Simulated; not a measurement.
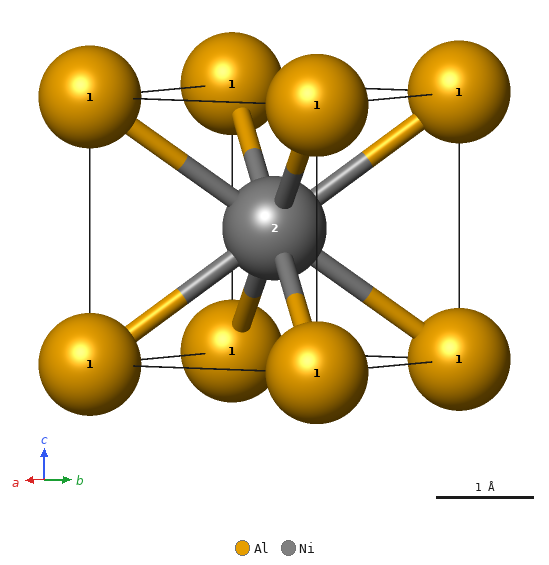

**Figure 1.** The structure as given in the input (ball-and-stick view of the cell of the calculation, seen at an oblique angle; atoms are numbered from 1 in the order of the input). An atom can appear more than once, as a periodic image.

Geometry relaxation, with input and output: AlNi (part 1 of 2)

System: AlNi (Pm-3m, 2 atoms in the cell).
Method: DFT PBEsol, scalar-relativistic, plane waves, PAW, no spin polarisation.

The structure was made by swapping elements on the sites of another compound; it need not be a known phase. It belongs to a series of runs on one base structure; here: Fe -> Ni on all its sites, cell and atoms relaxed. Figures and captions count atoms from 1; the log counts them from 0 in places.

### The program's output
```
Engine: dft, x86_64-unknown-linux-gnu
Pseudopotentials: kind: paw
Pseudopotential: Al, paw, valence charge 3, recommended cutoff 420 eV (normal), Al.paw
Pseudopotential: Ni, paw, valence charge 18, recommended cutoff 420 eV (normal), Ni.paw
Functional definition: PBEsol
  exchange = pbesol_x
  correlation = pbesol_c
Crystal: 2 atoms, lattice volume = 21.595 Å³
Basis set: ecut = 420 eV, 437 PW (Γ), exchange–correlation on 40×40×40 points (8 copies of the dense FFT grid, shifted against one another)
Bands: 15, of which v1, the nominal top of the filled ones, is band 11 counted from 1 (10 counted from 0)
Symmetry: 48 space group operations
Space group: Pm-3m (ITA 221), of the structure as read, at distance tolerance 2.8e-5 Å
k-points: 35 of 512
Non-local potential: Al, projectors of the file, l = 0: 2, l = 1: 2, l = 2: 1
Non-local potential: Ni, projectors of the file, l = 0: 3, l = 1: 2, l = 2: 3, l = 3: 1
PAW form: soft (Blöchl's): semilocal exchange-correlation on the pseudo side does not see the compensation charge
PAW frozen core: Al, regenerated for the run's functional, and the local potential with it (the file was generated under x = pbe(κ = 0.804, μ = 0.2195149727645171), c = pbe(β = 0.06672455060314922))
PAW frozen core: Ni, regenerated for the run's functional, and the local potential with it (the file was generated under x = pbe(κ = 0.804, μ = 0.2195149727645171), c = pbe(β = 0.06672455060314922))
PAW one-centre angular grid: Al, 110 points (default); XC on 64 Gauss nodes
PAW one-centre angular grid: Ni, 590 points (default); XC on 64 Gauss nodes
Initial density: superposition of atomic densities (neutral atoms: chi_scale 0, normalization atom), corrected by the library's trained network
Initial wavefunctions: pseudopotential atomic-orbital guess
Functional: x = pbesol(κ = 0.804, μ = 0.12345679012345678), c = pbesol(β = 0.046)
SCF iter   1: F=—  HF=-6330.775609 eV  |F-HF|=—  |Δ(HF+E_count)|=         —  Δρ=2.24e-2  dr2=6.39e-2  ethr=1.77e-3  ⟨swp⟩=4.8  Hψ=2411  notcnv=0
preconditioner: auto → none  [insulator: Δε(μ)=0.147 eV  Ē_g=10.421 eV  σ=0.100 eV  W_gap=0.55  n_scr=6 (ndim 8)  ℏωp=28.8 eV  f_vac=0.000  D(μ)=1.15/eV (n_scr^D=6)  ε∞_Penn≈8.6]
SCF iter   2: F=—  HF=-6330.766855 eV  |F-HF|=—  |Δ(HF+E_count)|=   8.75e-3  Δρ=3.46e-3  dr2=2.07e-3  ethr=3.04e-4  ⟨swp⟩=2.0  Hψ=931  notcnv=0  defer=17
SCF iter   3: F=—  HF=-6330.766590 eV  |F-HF|=—  |Δ(HF+E_count)|=   2.65e-4  Δρ=1.15e-3  dr2=2.25e-4  ethr=9.87e-6  ⟨swp⟩=1.1  Hψ=514  notcnv=0  defer=17
SCF iter   4: F=—  HF=-6330.766564 eV  |F-HF|=—  |Δ(HF+E_count)|=   2.59e-5  Δρ=6.79e-5  dr2=4.48e-7  ethr=1.07e-6  ⟨swp⟩=1.6  Hψ=592  notcnv=0  defer=17
SCF iter   5: F=—  HF=-6330.766602 eV  |F-HF|=—  |Δ(HF+E_count)|=   3.85e-5  Δρ=8.53e-6  dr2=1.22e-8  ethr=2.13e-9  ⟨swp⟩=2.0  Hψ=863  notcnv=0  defer=17
SCF iter   6: F=-6330.766602 eV  HF=-6330.766602 eV  |F-HF|=7.19e-11  |Δ(HF+E_count)|=   5.67e-9  Δρ=4.62e-7  dr2=1.63e-11  ethr=5.79e-11  ⟨swp⟩=4.1  Hψ=1833  notcnv=0
SCF 1 converged in 6 iterations: F = -6330.766602 eV  dr2 = 1.63e-11
  greatest PAW one-centre occupation: 1.001 electrons in one spin orbital (limit 2), on the Ni atom at site 1 (counted from 0), in its partial waves of l = 1
relax step   1: F+E_penalty+E_count = -6330.76660245 eV  Δ(F+E_penalty+E_count) = +0.000e0 eV  max|allowed force component| = 2.169e-30 eV/Å  Δτ_max = 0.0000 Å  P = +17.247 GPa  Ω = 21.595 Å³  (6 SCF iters, dr2 threshold 1.00e-7 eV, accepted)
Crystal: 2 atoms, lattice volume = 22.528 Å³
Basis set: ecut = 420 eV, 461 PW (Γ), exchange–correlation on 40×40×40 points (8 copies of the dense FFT grid, shifted against one another)
Initial density: handed on by an earlier stage of this run
Initial wavefunctions: those handed on with the density
iter 1 solved again at ethr=2.85e-5 eV; its pass at ethr=3.10e-3 eV (dr2=5.97e-3 eV) is discarded
SCF iter   1: F=—  HF=-6330.839159 eV  |F-HF|=—  |Δ(HF+E_count)|=         —  Δρ=6.39e-3  dr2=5.98e-3  ethr=2.85e-5  ⟨swp⟩=1.0  Hψ=3489  notcnv=0
preconditioner: auto → none  [insulator: Δε(μ)=0.174 eV  Ē_g=10.145 eV  σ=0.100 eV  W_gap=0.73  n_scr=6 (ndim 8)  ℏωp=28.2 eV  f_vac=0.000  D(μ)=1.15/eV (n_scr^D=6)  ε∞_Penn≈8.7]
SCF iter   2: F=—  HF=-6330.838023 eV  |F-HF|=—  |Δ(HF+E_count)|=   1.14e-3  Δρ=1.10e-3  dr2=2.17e-4  ethr=2.85e-5  ⟨swp⟩=1.1  Hψ=529  notcnv=0
SCF iter   3: F=—  HF=-6330.837885 eV  |F-HF|=—  |Δ(HF+E_count)|=   1.38e-4  Δρ=2.56e-4  dr2=1.07e-5  ethr=1.03e-6  ⟨swp⟩=2.5  Hψ=816  notcnv=0
SCF iter   4: F=—  HF=-6330.837898 eV  |F-HF|=—  |Δ(HF+E_count)|=   1.29e-5  Δρ=5.84e-5  dr2=3.98e-7  ethr=5.09e-8  ⟨swp⟩=2.4  Hψ=807  notcnv=0
iter 5 did not close the SCF: its close was put off for the readings that it lacked (scf_convergence_deferred on its scf_iter line)
SCF iter   5: F=-6330.837898 eV  HF=-6330.837898 eV  |F-HF|=6.09e-11  |Δ(HF+E_count)|=   3.61e-8  Δρ=2.19e-6  dr2=7.53e-10  ethr=1.90e-9  ⟨swp⟩=1.3  Hψ=583  notcnv=0
SCF iter   6: F=-6330.837898 eV  HF=-6330.837898 eV  |F-HF|=2.73e-11  |Δ(HF+E_count)|=  2.40e-10  Δρ=4.35e-7  dr2=1.83e-11  ethr=3.58e-12  ⟨swp⟩=1.5  Hψ=1602  notcnv=0
SCF 2 converged in 6 iterations: F = -6330.837898 eV  dr2 = 1.83e-11
relax step   2: F+E_penalty+E_count = -6330.83789835 eV  Δ(F+E_penalty+E_count) = -7.130e-2 eV  max|allowed force component| = 2.498e-29 eV/Å  Δτ_max = 0.0000 Å  P = +7.707 GPa  Ω = 22.528 Å³  energy of the carried Pulay correction = -3.931e-4 eV  (6 SCF iters, dr2 threshold 2.00e-7 eV, accepted)
Crystal: 2 atoms, lattice volume = 23.343 Å³
iter 1 solved again at ethr=1.85e-5 eV; its pass at ethr=3.10e-3 eV (dr2=3.88e-3 eV) is discarded
SCF iter   1: F=—  HF=-6330.859629 eV  |F-HF|=—  |Δ(HF+E_count)|=         —  Δρ=5.09e-3  dr2=3.90e-3  ethr=1.85e-5  ⟨swp⟩=1.3  Hψ=3523  notcnv=0
preconditioner: auto → none  [insulator: Δε(μ)=0.157 eV  Ē_g=9.846 eV  σ=0.100 eV  W_gap=0.69  n_scr=6 (ndim 8)  ℏωp=27.7 eV  f_vac=0.000  D(μ)=1.20/eV (n_scr^D=6)  ε∞_Penn≈8.9]
SCF iter   2: F=—  HF=-6330.858902 eV  |F-HF|=—  |Δ(HF+E_count)|=   7.27e-4  Δρ=8.94e-4  dr2=1.46e-4  ethr=1.85e-5  ⟨swp⟩=1.2  Hψ=549  notcnv=0
SCF iter   3: F=—  HF=-6330.858816 eV  |F-HF|=—  |Δ(HF+E_count)|=   8.56e-5  Δρ=2.07e-4  dr2=7.02e-6  ethr=6.95e-7  ⟨swp⟩=2.3  Hψ=807  notcnv=0
SCF iter   4: F=—  HF=-6330.858811 eV  |F-HF|=—  |Δ(HF+E_count)|=   4.78e-6  Δρ=4.54e-5  dr2=2.65e-7  ethr=3.34e-8  ⟨swp⟩=2.1  Hψ=769  notcnv=0
iter 5 did not close the SCF: its close was put off for the readings that it lacked (scf_convergence_deferred on its scf_iter line)
SCF iter   5: F=-6330.858811 eV  HF=-6330.858811 eV  |F-HF|=4.82e-11  |Δ(HF+E_count)|=   3.96e-8  Δρ=1.34e-6  dr2=1.98e-10  ethr=1.26e-9  ⟨swp⟩=1.7  Hψ=648  notcnv=0
SCF iter   6: F=-6330.858811 eV  HF=-6330.858811 eV  |F-HF|=3.64e-12  |Δ(HF+E_count)|=  1.00e-11  Δρ=1.19e-7  dr2=3.19e-12  ethr=1.00e-12  ⟨swp⟩=1.3  Hψ=1594  notcnv=0
SCF 3 converged in 6 iterations: F = -6330.858811 eV  dr2 = 3.19e-12
relax step   3: F+E_penalty+E_count = -6330.85881117 eV  Δ(F+E_penalty+E_count) = -2.091e-2 eV  max|allowed force component| = 3.287e-30 eV/Å  Δτ_max = 0.0000 Å  P = +0.854 GPa  Ω = 23.343 Å³  energy of the carried Pulay correction = -7.231e-4 eV  (6 SCF iters, dr2 threshold 2.00e-7 eV, accepted)
Crystal: 2 atoms, lattice volume = 23.449 Å³
iter 1 solved again at ethr=4.30e-7 eV; its pass at ethr=3.10e-3 eV (dr2=9.03e-5 eV) is discarded
SCF iter   1: F=—  HF=-6330.859082 eV  |F-HF|=—  |Δ(HF+E_count)|=         —  Δρ=6.13e-4  dr2=5.61e-5  ethr=4.30e-7  ⟨swp⟩=2.0  Hψ=3047  notcnv=0
preconditioner: auto → none  [insulator: Δε(μ)=0.157 eV  Ē_g=9.796 eV  σ=0.100 eV  W_gap=0.69  n_scr=6 (ndim 8)  ℏωp=27.6 eV  f_vac=0.000  D(μ)=1.22/eV (n_scr^D=6)  ε∞_Penn≈9.0]
SCF iter   2: F=—  HF=-6330.859068 eV  |F-HF|=—  |Δ(HF+E_count)|=   1.48e-5  Δρ=1.28e-4  dr2=2.87e-6  ethr=2.67e-7  ⟨swp⟩=1.1  Hψ=529  notcnv=0
iter 3 did not close the SCF: its close was put off for the readings that it lacked (scf_convergence_deferred on its scf_iter line)
SCF iter   3: F=-6330.859066 eV  HF=-6330.859066 eV  |F-HF|=5.72e-8  |Δ(HF+E_count)|=   1.21e-6  Δρ=1.47e-5  dr2=2.54e-8  ethr=1.37e-8  ⟨swp⟩=2.4  Hψ=723  notcnv=0
iter 4 did not close the SCF: its close was put off for the readings that it lacked (scf_convergence_deferred on its scf_iter line)
SCF iter   4: F=-6330.859066 eV  HF=-6330.859066 eV  |F-HF|=1.06e-9  |Δ(HF+E_count)|=   4.65e-8  Δρ=2.21e-6  dr2=6.34e-10  ethr=1.21e-10  ⟨swp⟩=2.4  Hψ=844  notcnv=0
iter 5 did not close the SCF: its close was put off for the readings that it lacked (scf_convergence_deferred on its scf_iter line)
SCF iter   5: F=-6330.859066 eV  HF=-6330.859066 eV  |F-HF|=5.81e-10  |Δ(HF+E_count)|=  3.34e-10  Δρ=2.25e-6  dr2=6.17e-10  ethr=3.02e-12  ⟨swp⟩=2.0  Hψ=892  notcnv=0
SCF iter   6: F=-6330.859066 eV  HF=-6330.859066 eV  |F-HF|=9.09e-13  |Δ(HF+E_count)|=  9.37e-11  Δρ=9.72e-8  dr2=1.14e-12  ethr=2.94e-12  ⟨swp⟩=1.8  Hψ=1441  notcnv=0
SCF 4 converged in 6 iterations: F = -6330.859066 eV  dr2 = 1.14e-12
relax step   4: F+E_penalty+E_count = -6330.85906640 eV  Δ(F+E_penalty+E_count) = -2.552e-4 eV  max|allowed force component| = 5.095e-30 eV/Å  Δτ_max = 0.0000 Å  P = +0.051 GPa  Ω = 23.449 Å³  energy of the carried Pulay correction = -7.650e-4 eV  (6 SCF iters, dr2 threshold 2.00e-7 eV, accepted)
Initial wavefunctions: pseudopotential atomic-orbital guess (no wavefunctions were taken with the density)
iter 1 solved again at ethr=3.10e-8 eV; its pass at ethr=3.10e-3 eV (dr2=6.51e-6 eV) is discarded
SCF iter   1: F=—  HF=-6330.860244 eV  |F-HF|=—  |Δ(HF+E_count)|=         —  Δρ=1.14e-3  dr2=7.45e-6  ethr=3.10e-8  ⟨swp⟩=3.1  Hψ=4040  notcnv=0
preconditioner: auto → none  [insulator: Δε(μ)=0.157 eV  Ē_g=9.794 eV  σ=0.100 eV  W_gap=0.69  n_scr=6 (ndim 8)  ℏωp=27.6 eV  f_vac=0.000  D(μ)=1.22/eV (n_scr^D=6)  ε∞_Penn≈9.0]
SCF iter   2: F=—  HF=-6330.860228 eV  |F-HF|=—  |Δ(HF+E_count)|=   1.60e-5  Δρ=5.71e-4  dr2=2.14e-6  ethr=3.10e-8  ⟨swp⟩=1.0  Hψ=525  notcnv=0
SCF iter   3: F=—  HF=-6330.860217 eV  |F-HF|=—  |Δ(HF+E_count)|=   1.11e-5  Δρ=2.96e-5  dr2=9.42e-8  ethr=1.02e-8  ⟨swp⟩=1.0  Hψ=525  notcnv=0
iter 4 did not close the SCF: its close was put off for the readings that it lacked (scf_convergence_deferred on its scf_iter line)
SCF iter   4: F=-6330.860217 eV  HF=-6330.860217 eV  |F-HF|=1.81e-9  |Δ(HF+E_count)|=   2.46e-8  Δρ=5.82e-6  dr2=7.04e-10  ethr=4.49e-10  ⟨swp⟩=2.2  Hψ=743  notcnv=0
iter 5 did not close the SCF: its close was put off for the readings that it lacked (scf_convergence_deferred on its scf_iter line)
SCF iter   5: F=-6330.860217 eV  HF=-6330.860217 eV  |F-HF|=1.55e-11  |Δ(HF+E_count)|=   1.41e-9  Δρ=3.35e-7  dr2=1.79e-11  ethr=3.35e-12  ⟨swp⟩=1.8  Hψ=726  notcnv=0
SCF iter   6: F=-6330.860217 eV  HF=-6330.860217 eV  |F-HF|=9.09e-13  |Δ(HF+E_count)|=  9.09e-13  Δρ=4.75e-8  dr2=4.00e-14  ethr=1.00e-12  ⟨swp⟩=1.9  Hψ=1450  notcnv=0
SCF 5 converged in 6 iterations: F = -6330.860217 eV  dr2 = 4.00e-14
relax step   5: F+E_penalty+E_count = -6330.86021682 eV  Δ(F+E_penalty+E_count) = -1.150e-3 eV  max|allowed force component| = 2.021e-30 eV/Å  Δτ_max = 0.0000 Å  P = +0.145 GPa  Ω = 23.449 Å³  stress off target by 1.45e-1 GPa  SCF on the basis re-selected at this cell (its energy is not comparable with the rows above)  (6 SCF iters)
```

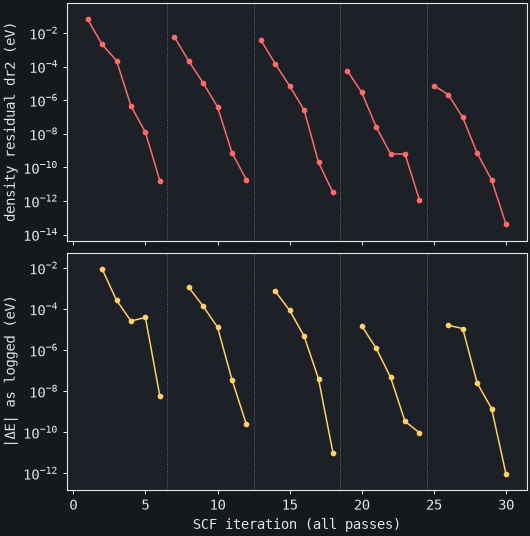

**Figure 2.** Convergence of the self-consistent field: density residual dr2 and size of the energy change against the SCF iteration. The dotted lines part the SCF passes of the relaxation: geometry steps, rejected trials and re-solves on a re-selected basis. The 5 passes take 6 iterations each, 30 in all.

Timing: the PBEsol cell relaxation behind this (2 atoms in its input) took 3.8 s of wall time on one thread of Intel Xeon Platinum 8488C (Sapphire Rapids), with a peak memory of 0.36 GiB. Command: `dft run input.yaml --threads 1 --pin off --max-ram 2560MiB --backend cpu --events-out ev --progress --plain --runs-dir out`. The host was shared, and the program was a development build.
